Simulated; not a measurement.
# V_Na (site 2) (0) in a 60-atom cell of Na3BrO (Pm-3m), part 2 of 2

Wanted: the geometry of V_Na (site 2) at charge 0 in Na3BrO (Pm-3m), and the states that it brings. We take a cell of 60 host atoms with 1 Na taken out.

Plane-wave PAW DFT, PBEsol and r2SCAN; relaxation and single points of a defect supercell.

So far: The starting structure; Geometry, PBEsol.

**2. Geometry, PBEsol (continued)**

Level of this step: plane-wave PAW DFT, PBEsol; relaxation of all atoms of a defect supercell.

Relaxation path:

```
step  energy less that of the first step (eV)  largest force component (eV/Å)
   1                                   0.0000                          0.9723
   2                                  -0.3863                          0.3367
   3                                  -0.5469                          0.0276
   4                                  -0.5539                          0.0081
```

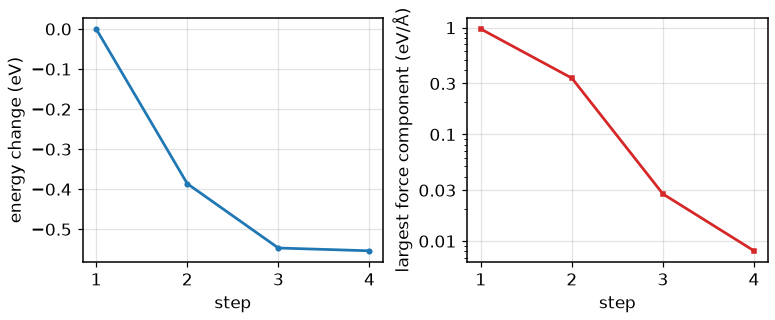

Energy and largest force along the relaxation.

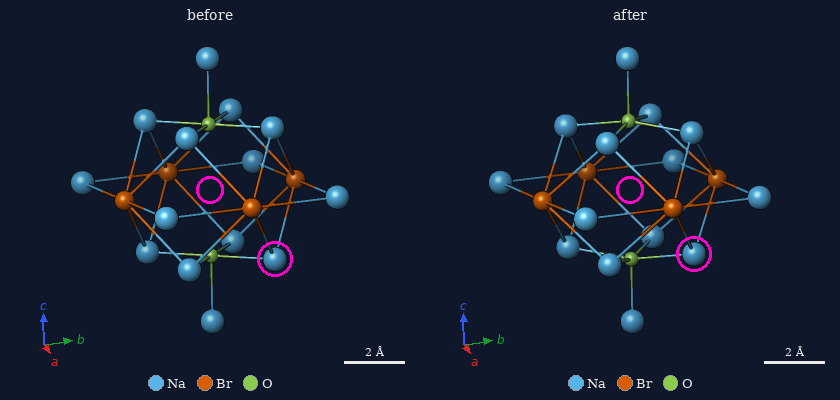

Before and after: the atoms that start within 5 Å of the centre. Na35, which moves most, is ringed if it is among them. A ring with no atom in it marks the empty centre.

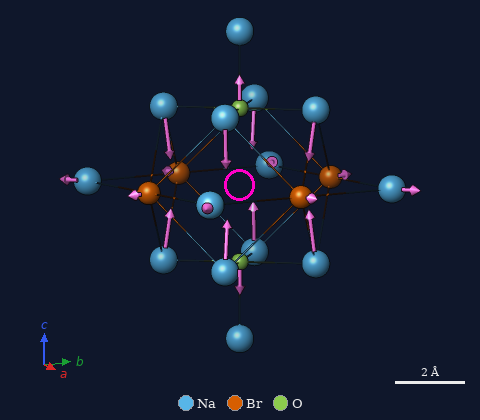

Displacements in the relaxation from the typed sites near the centre, exaggerated, the mean shift taken out; the longest in the cell stands for 0.18 Å. A ring marks the centre wherever it is empty.

The atoms that moved most (Å, from the sites as typed, ahead of the random displacement, the mean shift of all atoms taken out):

```
atom      dx      dy      dz  length
Na35   0.002  -0.023   0.182   0.183
Na20  -0.002   0.024  -0.180   0.181
Na18  -0.029  -0.002  -0.176   0.178
Na31   0.030   0.002   0.173   0.176
Na50   0.002  -0.024  -0.172   0.174
 Na5  -0.002   0.025   0.172   0.174
 Na3  -0.028   0.003   0.171   0.173
Na46   0.029  -0.003  -0.169   0.171
```

The largest force component ends at 0.0081 eV/Å, within the tolerance of 0.02 eV/Å. The energy fell by 0.55 eV, counted from the randomly displaced start.

The atoms nearest to the centre after the run:

```
atom  distance (Å)
 O29         2.383
 O15         2.386
Na20         3.067
Na31         3.069
Na18         3.069
Na46         3.070
Na35         3.071
Na50         3.074
 Na5         3.075
 Na3         3.076
```

**3. Single point**

Defect states can disperse in a cell of this size, so the energy is taken again at a 2×2×2 shifted mesh, on the relaxed structure. This run also reports how far each state near the gap is spread, and the spin density at the nuclei.

The sampling is now a 2×2×2 shifted mesh.

File q0_M1.point/input.yaml:

```yaml
crystal:
  checkpoint: "../q0_M1.relax.run"
  host: checkpoint
basis:
  ecutwfc: 420
  xc_grid: 2
hamiltonian:
  xc: pbesol
kpoints:
  mp_grid: { grid: [2, 2, 2], shift: [0.5, 0.5, 0.5] }
magnetization:
  spin_polarized: true
  initial_magnetization: 1
  spin_locking: { lock_magnetization: hard }
scf:
  occupations: { method: fermi_dirac, width: 0.01 }
  max_iter: 60
output:
  forces: true
  eigenvalues: true
  charged_corrections:
    epsilon: 3.26
    static_epsilon: 9.4
    defect_position: [0.666667, 0.416667, 0.5]
  eigenstates: { localisation: true }
  populations: true
  efg: {}
checkpoint:
  read: "../q0_M1.relax.run"
  write: "../q0_M1.point.run"
  compress: false
  write_wavefunctions: false
  write_every: 100000
```

On the command line:

```bash
$ dft run input.yaml --threads 4 --pin off --max-ram 7536MiB --backend cpu --events-out ev --progress --plain --runs-dir out
```

Numbers of over 12 decimals in the logs are rounded to 6 here.

The program printed:

```text
[...]
crystal.checkpoint: the structure is that of <dir>, a `relax` run, at its step 4: its result, under pbesol at a charge of 0 e; 59 atoms read, 0 with a starting moment; crystal.structure_sha256 for this input is
[...]
Crystal: 59 atoms, lattice volume = 1124.429 Å³
Basis set: ecut = 420 eV, 22007 PW (Γ), exchange–correlation on 144×180×128 points (8 copies of the dense FFT grid, shifted against one another)
Bands: 295, of which v1, the nominal top of the filled ones, is band 236 counted from 1 (235 counted from 0)
Symmetry: 1 space group operations
[...]
k-points: 4 of 8 (time reversal used)
[...]
Stability of the state it starts from, as read at its close in the collinear treatment: not read negative (Ritz values of 1 − χ₀K, real part plus size of imaginary part, from 0.80 to 0.94, by its mixing steps under no symmetry); [...]
Starting moments: Σ|m| = 1 μB on 59 of 59 sites; this step starts from the density that it was given
[...]
iter 1 solved again at ethr=1.44e-5 eV; its pass at ethr=3.10e-3 eV (dr2=6.78e-2 eV) is discarded
[...]
SCF iter  18: F=-91272.911845 eV  HF=-91272.911845 eV  |F-HF|=9.60e-10  |Δ(HF+E_count)|=  4.37e-10  Δρ=3.65e-7 (↑2.30e-7 ↓3.65e-7)  dr2=2.36e-9  dr2_m=4.82e-10  M=1.000 μB ∫|m|=1.109 μB  ethr=9.00e-12  ⟨swp⟩=2.0  Hψ=3108  notcnv=0
SCF 1 converged in 18 iterations: F = -91272.911845 eV  dr2 = 2.36e-9
[...]
SCF converged after 18 iterations
[...]
Magnetization: 1.0000 μB (236.0000 up, 235.0000 down)
Absolute magnetization: 1.1101 μB (∫|ρ↑−ρ↓|, with the PAW one-centre terms)
[...]
Per-site moments (μB) at R_I (Å): [(2.6617166490372446e-5, 0.938730), (6.32920457488226e-5, 0.937615), (-0.000485153, 0.932458), [... 56 left out ...]
Free energy (F): -91272.911845 eV
[...]
Internal energy: -91272.906187 eV  (E = F + TS)
E sigma→0 (E₀):  -91272.909016 eV
Entropy (-TS):   -0.005659 eV (-0.096 meV/atom)
Fermi energy:    3.315619 (↑ 4.629056, ↓ 3.315411) eV
[...]
--- Forces (eV/Å), atoms counted from 1 ---
  atom   1  Na     0.00002417     0.00098029    -0.00443031
  atom   2  Na     0.00052901     0.00198913    -0.00322471
  atom   3  Na    -0.00454803    -0.00150260     0.00318204
  [... 1 atom left out ...]
  atom   5  Na    -0.00014604     0.00444545     0.00525762
  [... 9 atoms left out ...]
  atom  15  O      0.00348437     0.00110541     0.00749833
  [... 2 atoms left out ...]
  atom  18  Na    -0.00212643     0.00134478    -0.00078072
  [... 1 atom left out ...]
  atom  20  Na     0.00017156     0.01024568     0.00094788
  [... 8 atoms left out ...]
  atom  29  O     -0.00409610    -0.00102864    -0.00959451
  [... 1 atom left out ...]
  atom  31  Na     0.00005714    -0.00082513     0.00144547
  [... 3 atoms left out ...]
  atom  35  Na    -0.00054418    -0.01177708    -0.00149908
  [... 10 atoms left out ...]
  atom  46  Na     0.00582028     0.00170033    -0.00292089
  [... 3 atoms left out ...]
  atom  50  Na     0.00029780    -0.00719256    -0.00523472
  [... 9 atoms left out ...]
  max |Σ_I F_I| component: 1.82e-5 eV/Å
--- PAW observables at the nuclei: V_zz in 10²¹ V/m², potentials from the cell's mean, atoms counted from 1 ---
  [... 4 lines on atoms farther from the defect left out ...]
  atom   3  Na V_zz =    -3.807198   η = 0.0360   by run symmetry: allowed
            electrostatic potential = -976.358261 V   contact ρ = 5876.787900 e/Å³   contact ρ_s (e/Å³): all electrons -0.041625, valence -0.040358
  [... 2 lines on atoms farther from the defect left out ...]
  atom   5  Na V_zz =    -3.767219   η = 0.0375   by run symmetry: allowed
[...]
atom  15  O  V_zz =    +8.072539   η = 0.0044   by run symmetry: allowed
[...]
atom  18  Na V_zz =    -3.805580   η = 0.0368   by run symmetry: allowed
[...]
atom  20  Na V_zz =    -3.758013   η = 0.0388   by run symmetry: allowed
[...]
atom  29  O  V_zz =    +8.076144   η = 0.0039   by run symmetry: allowed
[...]
atom  31  Na V_zz =    -3.807980   η = 0.0367   by run symmetry: allowed
[...]
atom  35  Na V_zz =    -3.759145   η = 0.0388   by run symmetry: allowed
[...]
atom  46  Na V_zz =    -3.805735   η = 0.0359   by run symmetry: allowed
[...]
atom  50  Na V_zz =    -3.768999   η = 0.0372   by run symmetry: allowed
[...]
--- Band table (eV; the first three rows and the last of 8) ---
[...]
[... further k-points left out ...]
--- Löwdin populations: 59 sites ---
  site symbol       q [e]    m [muB]
     0     Na      8.3371    -0.0008
     1     Na      8.3364    -0.0009
     2     Na      8.3241    -0.0036
  [... 1 atom left out ...]
     4     Na      8.3247    -0.0034
  [... 9 atoms left out ...]
    14      O      7.1039     0.3634
  [... 2 atoms left out ...]
    17     Na      8.3240    -0.0036
  [... 1 atom left out ...]
    19     Na      8.3247    -0.0034
  [... 8 atoms left out ...]
    28      O      7.1037     0.3637
  [... 1 atom left out ...]
    30     Na      8.3240    -0.0036
  [... 3 atoms left out ...]
    34     Na      8.3247    -0.0034
  [... 10 atoms left out ...]
    45     Na      8.3240    -0.0036
  [... 3 atoms left out ...]
    49     Na      8.3246    -0.0034
  [... 9 atoms left out ...]
  spilling = 0.004352 (of n_electrons = 471.000000)
```

Wall time 2.9 min (4 threads of Intel Xeon 6975P-C (Granite Rapids), shared host); peak memory 6.1 GiB; 10 min of CPU time.

Reading the cycles: dr2 is the Hartree energy of the density residual (eV), the measure of convergence; HF is the Harris–Foulkes estimate of the energy, which meets the free energy F at convergence.

Under PBEsol at a 2×2×2 shifted mesh the largest force component on this structure is 0.01 eV/Å.

From eigenstates.tsv, first k-point; energies on the run's zero. The participation number counts the atoms that a state is spread over, of 59; bands count from 0.

| spin | band | energy (eV) | occupation | participation | largest share on | share |
| --- | --- | --- | --- | --- | --- | --- |
| down | 229 | 3.203 | 1.00 | 13.9 | O14 | 0.12 |
| down | 230 | 3.205 | 1.00 | 14.1 | O28 | 0.11 |
| down | 231 | 3.223 | 1.00 | 11.6 | O27 | 0.12 |
| down | 232 | 3.233 | 1.00 | 12.4 | O43 | 0.13 |
| down | 233 | 3.268 | 0.99 | 16.1 | O14 | 0.10 |
| down | 234 | 3.275 | 0.98 | 14.3 | O44 | 0.10 |
| down | 235 | 3.341 | 0.07 | 4.2 | O15 | 0.34 |
| down | 236 | 6.216 | 0.00 | 57.2 | Na33 | 0.02 |
| down | 237 | 6.767 | 0.00 | 57.0 | Br11 | 0.02 |
| down | 238 | 7.179 | 0.00 | 56.3 | Br41 | 0.02 |
| down | 239 | 7.472 | 0.00 | 53.3 | Na51 | 0.03 |
| up | 230 | 3.165 | 1.00 | 13.4 | O14 | 0.12 |
| up | 231 | 3.170 | 1.00 | 12.6 | O28 | 0.13 |
| up | 232 | 3.188 | 1.00 | 11.5 | O42 | 0.11 |
| up | 233 | 3.196 | 1.00 | 12.0 | O43 | 0.12 |
| up | 234 | 3.237 | 1.00 | 13.8 | O28 | 0.10 |
| up | 235 | 3.244 | 1.00 | 14.2 | O14 | 0.10 |
| up | 236 | 6.207 | 0.00 | 57.2 | Na33 | 0.02 |
| up | 237 | 6.758 | 0.00 | 56.9 | Br11 | 0.02 |
| up | 238 | 7.170 | 0.00 | 56.2 | Br41 | 0.02 |
| up | 239 | 7.454 | 0.00 | 53.8 | Na51 | 0.03 |
| up | 240 | 7.862 | 0.00 | 54.8 | Br11 | 0.02 |

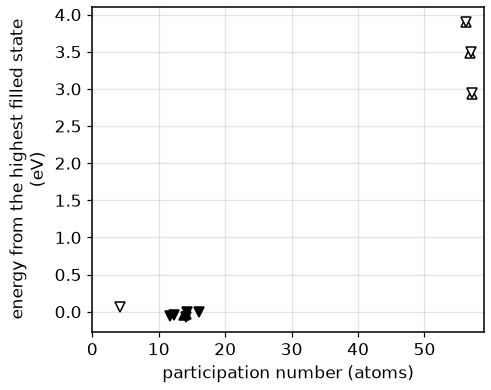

States next to the filling edge at the first k-point: energy against spread. Filled marks are occupied, open marks empty; triangles up and down are the spins.

Löwdin populations of the atoms near the centre, and their excess over far atoms of the same element, which can also hold differences between inequivalent host sites (the log counts sites from 0):

```
atom  distance from the centre (Å)  electrons  excess
 O29                          2.38      7.104  -0.152
 O15                          2.39      7.104  -0.152
Na20                          3.07      8.325  -0.012
Na31                          3.07      8.324  -0.012
Na18                          3.07      8.324  -0.012
Na46                          3.07      8.324  -0.012
Na35                          3.07      8.325  -0.012
Na50                          3.07      8.325  -0.012
```

The largest moments in the atoms' spheres: O29 0.30, O15 0.30, O44 0.03, O59 0.03, O27 0.03, O43 0.03 μB.

Isotropic hyperfine couplings from the contact spin densities (Fermi contact term with core polarisation, no dipolar part), the largest:

```csv
atom,isotope,distance from the centre (Å),contact spin density (e/Å³),A (MHz)
Na9,23Na,4.54,-0.213,-37.3
Br41,79Br,5.56,-0.0838,-14.0
Br12,79Br,5.56,-0.0838,-14.0
Br39,79Br,5.57,-0.0825,-13.7
Br11,79Br,5.57,-0.0823,-13.7
Br26,79Br,3.28,-0.0524,-8.7
Br56,79Br,3.28,-0.0523,-8.7
Br25,79Br,3.28,-0.0516,-8.6
Br54,79Br,3.28,-0.0516,-8.6
Na18,23Na,3.07,-0.0417,-7.3
```

**4. Single point, r2SCAN**

r2SCAN on the same structure is run to see how far the result rests on the functional, though not on the errors that semilocal functionals share; the sampling changes too, to one point at (¼, ¼, ¼), so differences hold both changes. This run also reports how far each state near the gap is spread, and the spin density at the nuclei.

The sampling is now one point at (¼, ¼, ¼).

q0_M1.r2scan/input.yaml, as its differences from q0_M1.point/input.yaml of step 3:

```diff
@@ -4,8 +4,8 @@
 basis:
-  ecutwfc: 420
+  ecutwfc: 500
   xc_grid: 2
 hamiltonian:
-  xc: pbesol
+  xc: r2scan
 kpoints:
-  mp_grid: { grid: [2, 2, 2], shift: [0.5, 0.5, 0.5] }
+  mp_grid: { grid: [1, 1, 1], shift: [0.25, 0.25, 0.25] }
 magnetization:
@@ -28,4 +28,3 @@
 checkpoint:
-  read: "../q0_M1.relax.run"
-  write: "../q0_M1.point.run"
+  write: "../q0_M1.r2scan.run"
   compress: false
```

The program printed:

```text
[...]
Warning: This run holds its total moment fixed (magnetization.spin_locking.lock_magnetization: hard) and mixes its density by anderson or broyden (scf.mixing.algorithm, typed or taken by auto). [...]
[...]
Crystal: 59 atoms, lattice volume = 1124.429 Å³
Basis set: ecut = 500 eV, 28611 PW (Γ), exchange–correlation on 150×192×144 points (8 copies of the dense FFT grid, shifted against one another)
Bands: 295, of which v1, the nominal top of the filled ones, is band 236 counted from 1 (235 counted from 0)
Symmetry: 1 space group operations
[...]
k-points: 1
[...]
Starting moments: Σ|m| = 1 μB on 2 of 59 sites
[...]
atom  50  Na V_zz =    -4.047224   η = 0.0347   by run symmetry: allowed
[...]
--- Band table (eV) ---
[...]
--- Löwdin populations: 59 sites ---
  site symbol       q [e]    m [muB]
     0     Na      8.3108    -0.0004
     1     Na      8.3100    -0.0006
     2     Na      8.2979    -0.0037
  [... 1 atom left out ...]
     4     Na      8.2980    -0.0043
  [... 9 atoms left out ...]
    14      O      7.1121     0.4412
  [... 2 atoms left out ...]
    17     Na      8.2968    -0.0040
  [... 1 atom left out ...]
    19     Na      8.2983    -0.0037
  [... 8 atoms left out ...]
    28      O      7.1119     0.4415
  [... 1 atom left out ...]
    30     Na      8.2968    -0.0040
  [... 3 atoms left out ...]
    34     Na      8.2983    -0.0037
  [... 10 atoms left out ...]
    45     Na      8.2979    -0.0037
  [... 3 atoms left out ...]
    49     Na      8.2980    -0.0043
  [... 9 atoms left out ...]
  spilling = 0.004178 (of n_electrons = 471.000000)
[key lines of the parts left out:]
SCF converged after 19 iterations
Magnetization: 1.0000 μB (236.0000 up, 235.0000 down)
Free energy (F): -92498.186476 eV
Fermi energy:    3.246944 (↑ 4.942650, ↓ 3.246475) eV
```

It took 91 s on 4 threads; peak memory 4.5 GiB.

Under r2SCAN at one point at (¼, ¼, ¼) the largest force component on this structure is 0.09 eV/Å.

Under r2SCAN at one point at (¼, ¼, ¼), the highest filled state is spin down, spread over 13 of 59 atoms, and the lowest empty one, 0.09 eV above it, is spin down, spread over 4 of 59 atoms.

The largest moments in the atoms' spheres: O29 0.37, O15 0.37, O44 0.02, O59 0.02, O27 0.02, O43 0.02 μB.

Isotropic hyperfine couplings from the contact spin densities (Fermi contact term with core polarisation, no dipolar part), the largest:

```csv
atom,isotope,distance from the centre (Å),contact spin density (e/Å³),A (MHz)
Na9,23Na,4.54,-0.284,-49.8
O29,17O,2.38,0.335,-30.1
O15,17O,2.39,0.334,-30.0
Br41,79Br,5.56,-0.0877,-14.6
Br12,79Br,5.56,-0.0876,-14.6
```

**5. Results**

```yaml
charge: 0
total_moment: 1.00 μB, locked in the input
energy_gained_in_the_first_finished_relaxation_of_this_state_as_set_up: 0.55 eV, from the randomly displaced start
largest_displacement_from_the_ideal_sites_pbesol: 0.18 Å
atoms_nearest_to_the_centre_pbesol: O 2.38, O 2.39, Na 3.07, Na 3.07, Na 3.07, Na 3.07, Na 3.07, Na 3.07, Na 3.08, Na 3.08 Å
states_at_the_filling_edge_pbesol_2x2x2_shifted_mesh: filled in part
largest_moment_in_an_atom_s_sphere_pbesol_2x2x2_shifted_mesh: 0.30 μB on O29; 1 other comes within a tenth of that
highest_filled_state_at_the_first_k_point_r2scan_one_point_at: spin down, spread over 13 of 59 atoms
lowest_empty_state_at_the_first_k_point_r2scan_one_point_at: 0.09 eV above it, spin down, spread over 4 of 59 atoms
largest_moment_in_an_atom_s_sphere_r2scan_one_point_at: 0.37 μB on O29; 1 other comes within a tenth of that
largest_contact_hyperfine_coupling_r2scan_one_point_at: -50 MHz (23Na, Na9)
```

In words: At charge 0 the cell relaxes by 0.55 eV from its start (a figure that depends in part on that start) in its first finished relaxation; after the last one (PBEsol) atoms stand up to 0.18 Å from the ideal sites; at the first k-point (r2SCAN, one point at (¼, ¼, ¼)) the highest filled state is spread over 13 of 59 atoms and the lowest empty one lies 0.09 eV above it. The energy fell by 0.554 eV from the randomly displaced start; against the sites as typed, Na35 ends farthest off, by 0.18 Å, once the mean shift is taken out. Under PBEsol at a 2×2×2 shifted mesh, some levels at the filling edge are filled in part, under a smearing of 0.01 eV. What this leaves open (PBEsol results): PBEsol makes the gap too small and tends to spread out bound carriers.

[Logs are printed without paths, hosts, clocks, repeated set-up lines and the standing remarks that a program may print on its own settings, such as how far it seeks lower states.]

[Hosts, paths, dates, database ids (printed as entryN), source tags and the programs' standing remarks are cut or masked in the printed files.]

[A defect's name tells the site on which it was built; relaxed atoms can leave that site.]

[For some hosts the program warned that the k-mesh of the response run may be too coarse for force constants and the static dielectric constant; such warnings are not shown here.]
